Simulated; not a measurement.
# CH6BNSi: one molecule under many settings, part 2 of 2

Gaussian basis; the settings change from run to run.

### 7 B3LYP/6-31++G**

Set apart from the defaults: atoms shaken by 0.03 Å, a grid of angular degree 23.

Contents of in.yaml:

```yaml
crystal:
  periodic: [false, false, false]
  atoms:
    - {symbol: B, position_ang: [-0.123287, 0.858282, -0.452999]}
    - {symbol: C, position_ang: [-1.050939, -0.252453, -0.791689]}
    - {symbol: N, position_ang: [-1.789960, -1.057124, -1.093663]}
    - {symbol: Si, position_ang: [1.065820, 0.076694, 0.932866]}
    - {symbol: H, position_ang: [0.556840, 1.183623, -1.427082]}
    - {symbol: H, position_ang: [-0.759663, 1.752158, 0.111081]}
    - {symbol: H, position_ang: [-2.263247, -1.994553, -1.126687]}
    - {symbol: H, position_ang: [1.896885, -1.154351, 0.422196]}
    - {symbol: H, position_ang: [0.420680, -0.468329, 2.088488]}
    - {symbol: H, position_ang: [2.075827, 1.012007, 1.365300]}
basis:
  gaussian: {orbitals: "6-31++G**", final_grid: {core_spheres: 8, valence_spheres: 7, degree: 23}}
hamiltonian: {xc: {name: B3LYP}}
output: {forces: true}
```

The run is started by

```console
$ dft run in.yaml --threads 2 --pin off --events-out ev --progress --plain --max-ram 4352MiB
```

Standard output:

```text
Functional definition: B3LYP
  name "B3LYP"
  cite "Stephens, Devlin, Chabalowski & Frisch, J. Phys. Chem. 98, 11623 (1994) doi:10.1021/j100096a001"
  cite "Becke, Phys. Rev. A 38, 3098 (1988) doi:10.1103/PhysRevA.38.3098"
  cite "Lee, Yang & Parr, Phys. Rev. B 37, 785 (1988) doi:10.1103/PhysRevB.37.785"
  cite "Vosko, Wilk & Nusair, Can. J. Phys. 58, 1200 (1980) doi:10.1139/p80-159"
  parameter a0 = 0.2
  parameter ax = 0.72
  parameter ac = 0.81
  exchange = (1 - a0 - ax)*slater_x + ax*b88_x + a0*exact_x
  correlation = (1 - ac)*vwn_rpa_c + ac*lyp_c
1037 factors; integrals over basis functions are off by at most 8.3e-4 eV
mean field evaluation 1: about -11171.1427 eV, gradient 4.8e1 eV
mean field evaluation 2: about -11171.2052 eV, gradient 4.7e1 eV
mean field evaluation 4: about -11177.5414 eV, gradient 2.8e0 eV
mean field evaluation 8: about -11177.7147 eV, gradient 4.9e-1 eV
mean field evaluation 16: about -11177.7152 eV, gradient 2.9e-5 eV
mean field -11177.71520488 eV, -410.7734572520 hartree, gradient 2.9e-5 eV, S^2 0.000000; 0 other end points of the search recorded, 0 dependent functions left out
the calculation of the forces begins
reference -11177.71556690 eV, -410.7734705560 hartree; 19, 19 occupied and 97, 97 virtual orbitals, 1037 factors
Total energy: -11177.71556690 eV, -410.7734705560 hartree
Atom 0 at    -0.123287     0.858282    -0.452999 Å, force     0.201081     1.134005    -0.070999 eV/Å
Atom 1 at    -1.050939    -0.252453    -0.791689 Å, force     2.826123     3.645493     0.820647 eV/Å
Atom 2 at    -1.789960    -1.057124    -1.093663 Å, force    -4.474035    -5.991654    -1.373726 eV/Å
Atom 3 at     1.065820     0.076694     0.932866 Å, force     1.378270    -1.474386    -1.044632 eV/Å
Atom 4 at     0.556840     1.183623    -1.427082 Å, force    -0.392275    -0.126451     0.422533 eV/Å
Atom 5 at    -0.759663     1.752158     0.111081 Å, force     0.236554    -0.320775    -0.376012 eV/Å
Atom 6 at    -2.263247    -1.994553    -1.126687 Å, force     0.966850     1.923553     0.061489 eV/Å
Atom 7 at     1.896885    -1.154351     0.422196 Å, force    -0.575300     0.799843     0.198002 eV/Å
Atom 8 at     0.420680    -0.468329     2.088488 Å, force    -0.702732    -0.290022     1.033320 eV/Å
Atom 9 at     2.075827     1.012007     1.365300 Å, force     0.535464     0.700393     0.329379 eV/Å
Dipole moment:    -0.736154    -0.639867    -0.278550 e Å
```

It took 1.6 s on 2 threads of Arm Neoverse V2, shared host.

Largest force 7.603 eV/Å, dipole 4.87 D.

### 8 r2SCAN50/def2-mTZVP

This run has atoms shaken by 0.03 Å, finite nuclei, D4 dispersion, the search for lower states set to full.

Contents of in.yaml:

```yaml
crystal:
  periodic: [false, false, false]
  atoms:
    - {symbol: B, position_ang: [-0.106172, 0.848292, -0.489999]}
    - {symbol: C, position_ang: [-1.062189, -0.228174, -0.845188]}
    - {symbol: N, position_ang: [-1.814784, -1.079524, -1.123036]}
    - {symbol: Si, position_ang: [1.109384, -0.017740, 0.961398]}
    - {symbol: H, position_ang: [0.542776, 1.203063, -1.433136]}
    - {symbol: H, position_ang: [-0.754238, 1.751803, 0.075474]}
    - {symbol: H, position_ang: [-2.302047, -2.080220, -1.098851]}
    - {symbol: H, position_ang: [1.916998, -1.127984, 0.369974]}
    - {symbol: H, position_ang: [0.405349, -0.414943, 2.108876]}
    - {symbol: H, position_ang: [2.095583, 1.045912, 1.382899]}
basis:
  gaussian: {orbitals: def2-mTZVP, nuclear_model: gaussian}
hamiltonian: {xc: {name: r2SCAN50}, dispersion: d4}
scf: {lower_state_search: full}
```

Launched as before.

Standard output:

```text
Functional definition: r2SCAN50
  name "r2SCAN50"
  cite "Bursch, Neugebauer, Ehlert & Grimme, J. Chem. Phys. 156, 134105 (2022) doi:10.1063/5.0086040"
  cite "Furness, Kaplan, Ning, Perdew & Sun, J. Phys. Chem. Lett. 11, 8208 (2020) doi:10.1021/acs.jpclett.0c02405"
  cite "Furness, Kaplan, Ning, Perdew & Sun, J. Phys. Chem. Lett. 11, 9248 (2020) doi:10.1021/acs.jpclett.0c03077"
  parent r2scan
  parameter a = 0.5
  parameter k0 = 0.174
  parameter k1 = 0.065
  parameter a1 = 4.9479
  exchange = (1 - a)*r2scan_x(k0 = k0, k1 = k1, a1 = a1) + a*exact_x
  correlation = r2scan_c
1095 factors; their error is unknown
mean field evaluation 1: about -11171.3541 eV, gradient 3.2e1 eV
mean field evaluation 2: about -11172.9394 eV, gradient 2.0e1 eV
mean field evaluation 4: about -11173.9095 eV, gradient 1.9e0 eV
mean field evaluation 8: about -11174.0721 eV, gradient 4.3e-2 eV
mean field evaluation 16: about -11171.5109 eV, gradient 3.2e1 eV
mean field -11174.07206096 eV, -410.6395741821 hartree, gradient 3.5e-5 eV, S^2 0.000000; 0 other end points of the search recorded, 0 dependent functions left out
reference -11174.07206910 eV, -410.6395744812 hartree; 19, 19 occupied and 78, 78 virtual orbitals, 1095 factors
Total energy: -11174.13057709 eV, -410.6417246104 hartree
```

Run time: 2.1 s. Hardware: 2 threads of Arm Neoverse V2, shared host.

### 9 wPBEh/def2-TZVP

Options: charge -1, multiplicity 2, atoms shaken by 0.15 Å, a grid of angular degree 23, the search for lower states set to light.

Contents of in.yaml:

```yaml
crystal:
  periodic: [false, false, false]
  atoms:
    - {symbol: B, position_ang: [-0.396357, 0.994567, -0.467736]}
    - {symbol: C, position_ang: [-0.981690, -0.196342, -0.887238]}
    - {symbol: N, position_ang: [-1.855878, -1.086149, -1.208711]}
    - {symbol: Si, position_ang: [1.289724, -0.013967, 0.863467]}
    - {symbol: H, position_ang: [0.683568, 1.339775, -1.539723]}
    - {symbol: H, position_ang: [-0.850176, 1.904535, -0.149066]}
    - {symbol: H, position_ang: [-2.297161, -1.785363, -1.036086]}
    - {symbol: H, position_ang: [1.913505, -1.226750, 0.336221]}
    - {symbol: H, position_ang: [0.369991, -0.580657, 2.585455]}
    - {symbol: H, position_ang: [2.164614, 1.336178, 1.332718]}
basis:
  gaussian: {orbitals: def2-TZVP, final_grid: {core_spheres: 8, valence_spheres: 7, degree: 23}}
total_charge: -1
magnetization: {spin_polarized: true, initial_magnetization: 1}
hamiltonian: {xc: {name: wPBEh}}
scf: {lower_state_search: light}
```

Same command.

Standard output:

```text
Functional definition: wPBEh
  name "wPBEh"
  cite "Heyd, Scuseria & Ernzerhof, J. Chem. Phys. 118, 8207 (2003) doi:10.1063/1.1564060"
  cite "Krukau, Vydrov, Izmaylov & Scuseria, J. Chem. Phys. 125, 224106 (2006) doi:10.1063/1.2404663"
  cite "Heyd & Scuseria, J. Chem. Phys. 120, 7274 (2004) doi:10.1063/1.1668634"
  cite "Ernzerhof & Perdew, J. Chem. Phys. 109, 3313 (1998) doi:10.1063/1.476928"
  cite "Perdew, Burke & Ernzerhof, Phys. Rev. Lett. 77, 3865 (1996) doi:10.1103/PhysRevLett.77.3865"
  parent pbe
  parameter a = 0.25
  parameter omega = 0.11/bohr
  exchange = wpbe_x - a*pbe_x_sr(omega) + a*exact_x_sr(omega)
  correlation = pbe_c
1036 factors; their error is unknown
84 factors; integrals over basis functions are off by at most 9.5e-7 eV
mean field evaluation 1: about -11162.6629 eV, gradient 3.0e1 eV
mean field evaluation 2: about -11143.4054 eV, gradient 5.7e1 eV
mean field evaluation 4: about -11167.2149 eV, gradient 4.7e0 eV
mean field evaluation 8: about -11167.4254 eV, gradient 2.9e-1 eV
mean field evaluation 16: about -11167.4530 eV, gradient 5.6e-2 eV
mean field evaluation 32: about -11167.4917 eV, gradient 9.7e-5 eV
mean field evaluation 64: about -11167.3525 eV, gradient 2.7e-1 eV
mean field -11167.49171834 eV, -410.3977510513 hartree, gradient 1.1e-5 eV, S^2 0.759391; 4 other end points of the search recorded, 0 dependent functions left out
reference -11167.49177674 eV, -410.3977531975 hartree; 20, 19 occupied and 146, 147 virtual orbitals, 1036 factors
Total energy: -11167.49177674 eV, -410.3977531975 hartree
```

Run time: 12 s. Hardware: 2 threads of Arm Neoverse V2, shared host; peak memory 0.56 GiB.

⟨S²⟩ 0.759.

### 10 wB97X-V/6-31++G**

Contents of in.yaml:

```yaml
crystal:
  periodic: [false, false, false]
  atoms:
    - {symbol: B, position_ang: [-0.121470, 0.863249, -0.443554]}
    - {symbol: C, position_ang: [-1.069991, -0.242272, -0.813842]}
    - {symbol: N, position_ang: [-1.800262, -1.101471, -1.095876]}
    - {symbol: Si, position_ang: [1.126583, 0.033509, 0.924690]}
    - {symbol: H, position_ang: [0.512746, 1.176985, -1.421430]}
    - {symbol: H, position_ang: [-0.746184, 1.754778, 0.077791]}
    - {symbol: H, position_ang: [-2.241341, -1.994509, -1.122925]}
    - {symbol: H, position_ang: [1.885254, -1.135755, 0.388192]}
    - {symbol: H, position_ang: [0.414152, -0.453514, 2.143593]}
    - {symbol: H, position_ang: [2.123813, 1.047799, 1.366159]}
basis:
  gaussian: {orbitals: "6-31++G**"}
hamiltonian: {xc: {name: wB97X-V}}
output: {forces: true}
```

Launched as before.

Standard output:

```text
Functional definition: wB97X-V
  name "wB97X-V"
  cite "Mardirossian & Head-Gordon, Phys. Chem. Chem. Phys. 16, 9904 (2014) doi:10.1039/C3CP54374A"
  cite "Becke, J. Chem. Phys. 107, 8554 (1997) doi:10.1063/1.475007"
  cite "Vydrov & Van Voorhis, J. Chem. Phys. 133, 244103 (2010) doi:10.1063/1.3521275"
  parameter omega = 0.3/bohr
  parameter cx = 0.167
  parameter cx1 = 0.603
  parameter cx2 = 1.194
  parameter css0 = 0.556
  parameter css1 = -0.257
  parameter cos0 = 1.219
  parameter cos1 = -1.850
  parameter b = 6.0
  parameter c = 0.01
  exchange = spin_sum(e_x_unif_sr(omega)*poly(b97_u_x, 1 - cx, cx1, cx2)) + cx*exact_x_sr(omega) + exact_x_lr(omega)
  correlation = spin_sum(e_c_pw_same_spin*poly(b97_u_same, css0, css1))
      + integral(e_c_pw_opposite_spin*poly(b97_u_opposite, cos0, cos1)) + vv10(b, c)
1038 factors; integrals over basis functions are off by at most 8.5e-4 eV
309 factors; integrals over basis functions are off by at most 2.1e-5 eV
mean field evaluation 1: about -11172.3439 eV, gradient 3.2e1 eV
mean field evaluation 2: about -11174.0106 eV, gradient 1.9e1 eV
mean field evaluation 4: about -11174.7463 eV, gradient 1.7e0 eV
mean field evaluation 8: about -11174.8786 eV, gradient 9.6e-2 eV
mean field evaluation 16: about -11174.8787 eV, gradient 3.8e-5 eV
mean field -11174.87867053 eV, -410.6692165372 hartree, gradient 3.8e-5 eV, S^2 0.000000; 0 other end points of the search recorded, 0 dependent functions left out
the calculation of the forces begins
reference -11174.87866611 eV, -410.6692163747 hartree; 19, 19 occupied and 97, 97 virtual orbitals, 1038 factors
Total energy: -11174.87866611 eV, -410.6692163747 hartree
Atom 0 at    -0.121470     0.863249    -0.443554 Å, force     0.440708     0.433217     0.204079 eV/Å
Atom 1 at    -1.069991    -0.242272    -0.813842 Å, force     0.159348     0.299497     0.017923 eV/Å
Atom 2 at    -1.800262    -1.101471    -1.095876 Å, force    -0.484988    -0.618179    -0.169416 eV/Å
Atom 3 at     1.126583     0.033509     0.924690 Å, force     0.043457     0.046046     0.018101 eV/Å
Atom 4 at     0.512746     1.176985    -1.421430 Å, force    -0.000992     0.019476    -0.065968 eV/Å
Atom 5 at    -0.746184     1.754778     0.077791 Å, force    -0.052939     0.044224    -0.004006 eV/Å
Atom 6 at    -2.241341    -1.994509    -1.122925 Å, force    -0.128820    -0.161889    -0.045388 eV/Å
Atom 7 at     1.885254    -1.135755     0.388192 Å, force     0.016719    -0.032783    -0.001758 eV/Å
Atom 8 at     0.414152    -0.453514     2.143593 Å, force    -0.009200    -0.021190     0.028991 eV/Å
Atom 9 at     2.123813     1.047799     1.366159 Å, force     0.016708    -0.008419     0.017443 eV/Å
Dipole moment:    -0.675967    -0.696121    -0.299611 e Å
```

Wall time 7.5 s (2 threads of Arm Neoverse V2, shared host); peak memory 0.3 GiB.

Largest force 0.804 eV/Å, dipole 4.88 D.

### 11 The runs in one table

```csv
level,charge,multiplicity,geometry,functions,energy (eV),time
SPW92/x2c-TZVPPall,0,1,relaxed,219,-11134.346,1.3 s
r2SCAN50/aug-cc-pVDZ,1,2,relaxed,150,-11164.481,30 s
r2SCAN/6-31++G**,0,1,shaken,116,-11172.456,3.2 s
LC-wPBE/def2-TZVPD,0,3,shaken,208,-11169.329,9.5 s
B2PLYP/6-31G*,-1,2,"relaxed, point charge",76,-11170.689,7.5 s
B3LYP/6-31++G**,0,1,shaken,116,-11177.716,1.6 s
r2SCAN50/def2-mTZVP,0,1,shaken,97,-11174.131,2.1 s
wPBEh/def2-TZVP,-1,2,shaken,166,-11167.492,12 s
wB97X-V/6-31++G**,0,1,relaxed,116,-11174.879,7.5 s
```

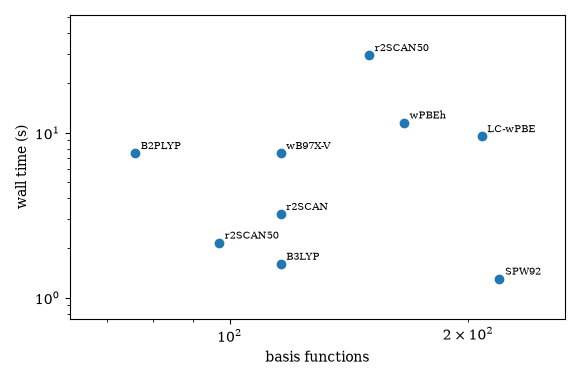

Wall time against the number of basis functions (shared host).

### 12 Results

What follows sums up all 2 parts.

```
                                         quantity                       value
                                             runs                           9
                                         quickest   SPW92/x2c-TZVPPall, 1.3 s
                                          slowest  r2SCAN50/aug-cc-pVDZ, 30 s
spread of total energies, same state and geometry                     40.5 eV
```

In words: Run time spans a factor of 23, from SPW92/x2c-TZVPPall to r2SCAN50/aug-cc-pVDZ. The jobs differ in tasks and options as well as level. Total energies at one charge and spin differ by 41 eV between levels, so only differences within one level mean anything. Some of these runs are scalar-relativistic and others not, which shifts the totals of all-electron atoms past neon by eV; core potentials, where a basis has them, take the core out of the total altogether. At the PBE0-D4/def2-TZVP geometry and in the same state, runs without warnings or point charges leave forces up to 0.80 eV/Å (wB97X-V/6-31++G**), against 13.8 eV/Å where the atoms were moved.
